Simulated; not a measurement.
# Charge state 0 of Nb_Li in LiNbF6 (R-3), part 2 of 2

One charge state (0) of a antisite in LiNbF6 (R-3), run in a cell of 64 host atoms with 1 Li taken out and 1 Nb put in.

Plane-wave PAW DFT, PBEsol; relaxation and single points of a defect supercell.

So far: The structure; Geometry, PBEsol.

### 3. Single point

Level of this step: plane-wave PAW DFT, PBEsol; single point of a neutral defect supercell on the structure relaxed with PBEsol.

Defect states can disperse in a cell of this size, so the energy is taken again at a 2×2×2 shifted mesh, on the relaxed structure. This run also reports how far each state near the gap is spread, and the spin density at the nuclei.

The sampling is now a 2×2×2 shifted mesh.

The input, q0_M2.point/input.yaml:

```yaml
crystal:
  checkpoint: "../q0_M2.relax.run"
  host: checkpoint
basis:
  ecutwfc: 420
  xc_grid: 2
hamiltonian:
  xc: pbesol
kpoints:
  mp_grid: { grid: [2, 2, 2], shift: [0.5, 0.5, 0.5] }
magnetization:
  spin_polarized: true
  initial_magnetization: 2
  spin_locking: { lock_magnetization: hard }
scf:
  occupations: { method: fermi_dirac, width: 0.01 }
  max_iter: 100
output:
  forces: true
  eigenvalues: true
  charged_corrections:
    epsilon: 2.11
    static_epsilon: 6.37
    defect_position: [0.25, 0.25, 0.75]
  eigenstates: { localisation: true }
  populations: true
  efg: {}
  band_densities: [{ bands: [v1, v1] }, { bands: [c1, c1] }]
  write_density: true
  write_potential: true
  volumetric_format: npy
checkpoint:
  read: "../q0_M2.relax.run"
  write: "../q0_M2.point.run"
  compress: false
  write_wavefunctions: false
  write_every: 100000
```

Started as:

```
> dft run input.yaml --threads 4 --pin off --max-ram 7536MiB --backend cpu --events-out ev --progress --plain --runs-dir out
```

Numbers of over 12 decimals in the logs are rounded to 6 here.

The log of the run:

```text
[...]
crystal.checkpoint: the structure is that of <dir>, a `relax` run, at its step 13: its result, under pbesol at a charge of 0 e; 64 atoms read, 0 with a starting moment; crystal.structure_sha256 for this input is
Nb: output.efg is read without spin–orbit coupling, which moves field gradients at and beside such atoms by some per cent and up to a factor of two; PAW files take it under magnetization.noncollinear and magnetization.spin_orbit
[...]
Crystal: 64 atoms, lattice volume = 972.017 Å³
Basis set: ecut = 420 eV, 18907 PW (Γ), exchange–correlation on 150×150×150 points (8 copies of the dense FFT grid, shifted against one another)
Bands: 302, of which v1, the nominal top of the filled ones, is band 237 counted from 1 (236 counted from 0)
Symmetry: 1 space group operations
[...]
k-points: 4 of 8 (time reversal used)
[...]
Stability of the state it starts from, as read at its close in the collinear treatment: not read negative (Ritz values of 1 − χ₀K, real part plus size of imaginary part, from 0.13 to 0.20, by its mixing steps under no symmetry); [...]
Starting moments: Σ|m| = 2 μB on 64 of 64 sites; this step starts from the density that it was given
[...]
iter 1 solved again at ethr=3.23e-6 eV; its pass at ethr=3.10e-3 eV (dr2=1.53e-2 eV) is discarded
[...]
SCF iter  19: F=-80364.572246 eV  HF=-80364.572246 eV  |F-HF|=3.35e-8  |Δ(HF+E_count)|=   3.68e-9  Δρ=9.79e-7 (↑3.14e-7 ↓9.79e-7)  dr2=3.80e-8  dr2_m=1.80e-9  M=2.000 μB ∫|m|=2.128 μB  ethr=4.27e-12  ⟨swp⟩=6.5  Hψ=11184  notcnv=0
SCF 1 converged in 19 iterations: F = -80364.572246 eV  dr2 = 3.80e-8
[...]
SCF converged after 19 iterations
[...]
Magnetization: 2.0000 μB (238.0000 up, 236.0000 down)
Absolute magnetization: 2.1363 μB (∫|ρ↑−ρ↓|, with the PAW one-centre terms)
[...]
Per-site moments (μB) at R_I (Å): [(-7.383185389843002e-6, 0.835631), (0.015037, 0.778122), (0.00243131, 0.786842), [... 61 left out ...]
Free energy (F): -80364.572246 eV
[...]
Internal energy: -80364.563638 eV  (E = F + TS)
E sigma→0 (E₀):  -80364.567942 eV
Entropy (-TS):   -0.008608 eV (-0.135 meV/atom)
Fermi energy:    4.789342 (↑ 4.627144, ↓ 4.789342) eV
[...]
--- Forces (eV/Å), atoms counted from 1 ---
  atom   1  Li     0.00037348    -0.00020979    -0.00034709
  atom   2  Nb    -0.01870328     0.03458659     0.01106342
  [... 6 atoms left out ...]
  atom   9  Nb     0.00611997     0.01009083     0.01423788
  [... 1 atom left out ...]
  atom  11  F     -0.03867031    -0.02439445     0.00366520
  atom  12  F      0.00461319     0.04136413     0.00290470
  atom  13  F      0.03357731    -0.02239471     0.00753936
  atom  14  F      0.02574808     0.02005244    -0.01443875
  atom  15  F      0.00122148    -0.04082084    -0.00579272
  atom  16  F     -0.03137330     0.02218359    -0.01090162
  [... 1 atom left out ...]
  atom  18  Nb     0.01884462     0.02859900    -0.00057048
  [... 15 atoms left out ...]
  atom  34  Nb    -0.02245742     0.00681163     0.00261825
  [... 23 atoms left out ...]
  atom  58  Nb     0.00963321    -0.02181388     0.00648607
  [... 6 atoms left out ...]
  max |Σ_I F_I| component: 1.37e-5 eV/Å
--- PAW observables at the nuclei: V_zz in 10²¹ V/m², potentials from the cell's mean, atoms counted from 1 ---
  [... 16 lines on atoms farther from the defect left out ...]
  atom   9  Nb V_zz =    -0.529181   η = 0.5186   by run symmetry: allowed
            electrostatic potential = -6127.984006 V   contact ρ = 540010.788715 e/Å³   contact ρ_s (e/Å³): all electrons -4.084252, valence -3.232918
  [... 2 lines on atoms farther from the defect left out ...]
  atom  11  F  V_zz =    +8.624632   η = 0.0091   by run symmetry: allowed
[...]
atom  12  F  V_zz =    +8.636408   η = 0.0073   by run symmetry: allowed
[...]
atom  13  F  V_zz =    +8.627485   η = 0.0013   by run symmetry: allowed
[...]
atom  14  F  V_zz =    +8.619059   η = 0.0090   by run symmetry: allowed
[...]
atom  15  F  V_zz =    +8.624104   η = 0.0078   by run symmetry: allowed
[...]
atom  16  F  V_zz =    +8.626456   η = 0.0008   by run symmetry: allowed
[...]
atom  18  Nb V_zz =    +4.719595   η = 0.1063   by run symmetry: allowed
[...]
atom  34  Nb V_zz =    +4.576512   η = 0.0353   by run symmetry: allowed
[...]
atom  58  Nb V_zz =    +4.683097   η = 0.1565   by run symmetry: allowed
[...]
--- Band table (eV; the first three rows and the last of 8) ---
[...]
[... further k-points left out ...]
--- Löwdin populations: 64 sites ---
  site symbol       q [e]    m [muB]
     0     Li      2.2415     0.0003
     1     Nb     11.1424     0.0411
  [... 6 atoms left out ...]
     8     Nb     11.7165     1.7025
  [... 1 atom left out ...]
    10      F      7.3769    -0.0011
    11      F      7.3763    -0.0008
    12      F      7.3757    -0.0004
    13      F      7.3769    -0.0012
    14      F      7.3763    -0.0008
    15      F      7.3758    -0.0004
  [... 1 atom left out ...]
    17     Nb     11.1419     0.0443
  [... 15 atoms left out ...]
    33     Nb     11.1437     0.0303
  [... 23 atoms left out ...]
    57     Nb     11.1427     0.0376
  [... 6 atoms left out ...]
  spilling = 0.004251 (of n_electrons = 474.000000)
--- Band densities, each state counted as filled ---
  window                                       electrons  max residual (eV)  cut levels
  bands: [v1, v1]                    1.000000 + 1.000000             6.0e-7           0
  bands: [c1, c1]                    1.000000 + 1.000000             3.7e-6           0
```

Wall time 6.2 min (4 threads of Arm Neoverse V1, shared host); peak memory 5.6 GiB.

Under PBEsol at a 2×2×2 shifted mesh the largest force component on this structure is 0.04 eV/Å.

States next to the filling edge at the first k-point, on the run's own zero (eigenstates.tsv). The participation number counts the atoms that a state is spread over, of 64; bands count from 0.

| spin | band | energy (eV) | occupation | participation | largest share on | share |
| --- | --- | --- | --- | --- | --- | --- |
| down | 232 | -0.591 | 1.00 | 18.1 | F8 | 0.07 |
| down | 233 | -0.585 | 1.00 | 20.4 | F30 | 0.06 |
| down | 234 | -0.579 | 1.00 | 19.3 | F47 | 0.06 |
| down | 235 | 4.757 | 0.96 | 14.7 | Nb34 | 0.11 |
| down | 236 | 4.790 | 0.48 | 13.8 | Nb34 | 0.13 |
| down | 237 | 4.796 | 0.34 | 12.9 | Nb18 | 0.14 |
| down | 238 | 4.943 | 0.00 | 17.1 | Nb50 | 0.11 |
| down | 239 | 4.958 | 0.00 | 6.7 | Nb50 | 0.26 |
| down | 240 | 4.961 | 0.00 | 6.8 | Nb50 | 0.26 |
| down | 241 | 4.964 | 0.00 | 6.9 | Nb50 | 0.26 |
| down | 242 | 4.971 | 0.00 | 9.1 | Nb10 | 0.22 |
| up | 232 | -0.592 | 1.00 | 18.1 | F5 | 0.07 |
| up | 233 | -0.586 | 1.00 | 20.4 | F30 | 0.06 |
| up | 234 | -0.580 | 1.00 | 19.3 | F47 | 0.06 |
| up | 235 | 4.275 | 1.00 | 4.5 | Nb9 | 0.45 |
| up | 236 | 4.282 | 1.00 | 4.5 | Nb9 | 0.45 |
| up | 237 | 4.299 | 1.00 | 4.8 | Nb9 | 0.44 |
| up | 238 | 4.928 | 0.00 | 15.2 | Nb18 | 0.12 |
| up | 239 | 4.936 | 0.00 | 13.2 | Nb42 | 0.16 |
| up | 240 | 4.942 | 0.00 | 15.9 | Nb34 | 0.10 |
| up | 241 | 4.955 | 0.00 | 7.2 | Nb10 | 0.25 |
| up | 242 | 4.958 | 0.00 | 7.0 | Nb50 | 0.25 |

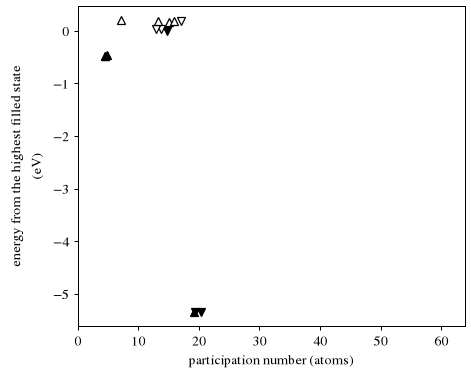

States next to the filling edge at the first k-point: energy against spread. Filled marks are occupied, open marks empty; triangles up and down are the spins.

Löwdin populations of the atoms near the centre, and their excess over far atoms of the same element, which can also hold differences between inequivalent host sites (the log counts sites from 0):

| atom | distance from the centre (Å) | electrons | excess |
| --- | --- | --- | --- |
| Nb9 | 0.00 | 11.716 | 0.648 |
| F13 | 2.04 | 7.376 | -0.031 |
| F12 | 2.04 | 7.376 | -0.030 |
| F11 | 2.04 | 7.377 | -0.030 |
| F14 | 2.04 | 7.377 | -0.030 |
| F15 | 2.04 | 7.376 | -0.030 |
| F16 | 2.04 | 7.376 | -0.031 |
| Nb34 | 4.03 | 11.144 | 0.076 |

The largest moments in the atoms' spheres: Nb9 0.88, Nb42 0.02, Nb18 0.02, Nb2 0.02, Nb58 0.01, Nb26 0.01 μB.

Isotropic hyperfine couplings from the contact spin densities (Fermi contact term with core polarisation, no dipolar part), the largest:

| atom | isotope | distance from the centre (Å) | contact spin density (e/Å³) | A (MHz) |
| --- | --- | --- | --- | --- |
| Nb9 | 93Nb | 0.00 | -4.08 | -332.1 |
| F14 | 19F | 2.04 | -0.0842 | -26.3 |
| F11 | 19F | 2.04 | -0.0841 | -26.2 |
| F15 | 19F | 2.04 | -0.0838 | -26.1 |
| F12 | 19F | 2.04 | -0.0834 | -26.0 |
| F16 | 19F | 2.04 | -0.0828 | -25.8 |
| F13 | 19F | 2.04 | -0.0826 | -25.8 |
| Nb42 | 93Nb | 4.03 | -0.120 | -9.8 |
| Nb18 | 93Nb | 4.03 | -0.117 | -9.5 |
| Nb2 | 93Nb | 4.04 | -0.108 | -8.8 |

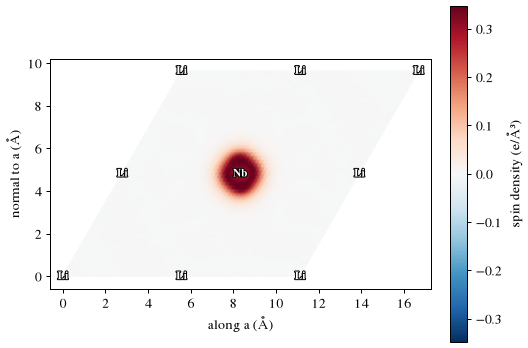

Spin density in the ac plane at fractional y = 0.250, through the centre, with atoms of Li and Nb within 0.45 Å of it.

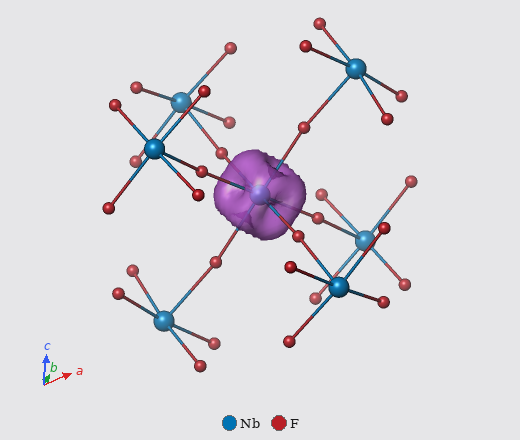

Surface of spin density = 0.13 e/Å³, which holds about 50 % of the integral of its size. Atoms within 5.5 Å of the centre are drawn.

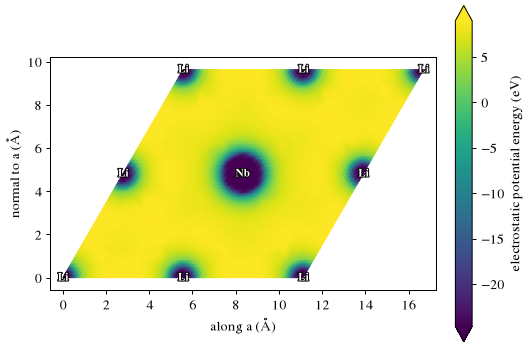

Electrostatic potential energy in the ac plane at fractional y = 0.250, through the centre, with atoms of Li and Nb within 0.45 Å of it. With pseudopotentials it is smooth inside the atoms' cores, unlike the true potential.

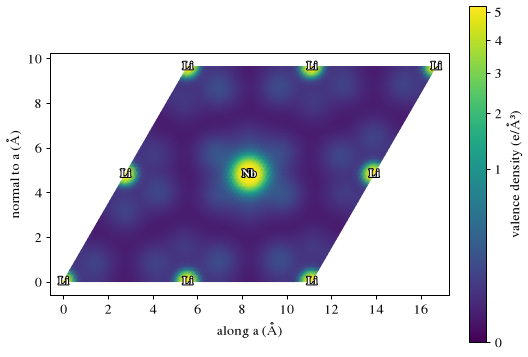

Valence density in the ac plane at fractional y = 0.250, through the centre, with atoms of Li and Nb within 0.45 Å of it. It is the smooth field of the valence electrons, not physical close to the nuclei. The colour scale is stretched toward low values.

### 4. Outcome

| Quantity | Value |
| --- | --- |
| charge | 0 |
| total moment | 2.00 μB, locked in the input |
| energy gained in the first finished relaxation of this state as set up | 1.32 eV, from the randomly displaced start |
| largest displacement from the ideal sites | 0.27 Å |
| neighbours of Nb9 | F 2.04, F 2.04, F 2.04, F 2.04, F 2.04, F 2.04 Å |
| move of Nb9 off its site | 0.00 Å |
| states at the filling edge | filled in part |

**Reading.** At charge 0 the cell relaxes by 1.32 eV from its start (a figure that depends in part on that start) in its first finished relaxation; after the last one (PBEsol) atoms stand up to 0.27 Å from the ideal sites. The energy fell by 1.317 eV from the randomly displaced start; against the sites as typed, F51 ends farthest off, by 0.27 Å, once the mean shift is taken out. Under PBEsol at a 2×2×2 shifted mesh, some levels at the filling edge are filled in part, under a smearing of 0.01 eV. Limits: PBEsol makes the gap too small and tends to spread out bound carriers.

[Logs are printed without paths, hosts, clocks, repeated set-up lines and the standing remarks that a program may print on its own settings, such as how far it seeks lower states.]

[Hosts, paths, dates, database ids (printed as entryN), source tags and the programs' standing remarks are cut or masked in the printed files.]

[A defect's name tells the site on which it was built; relaxed atoms can leave that site.]

[For some hosts the program warned that the k-mesh of the response run may be too coarse for force constants and the static dielectric constant; such warnings are not shown here.]
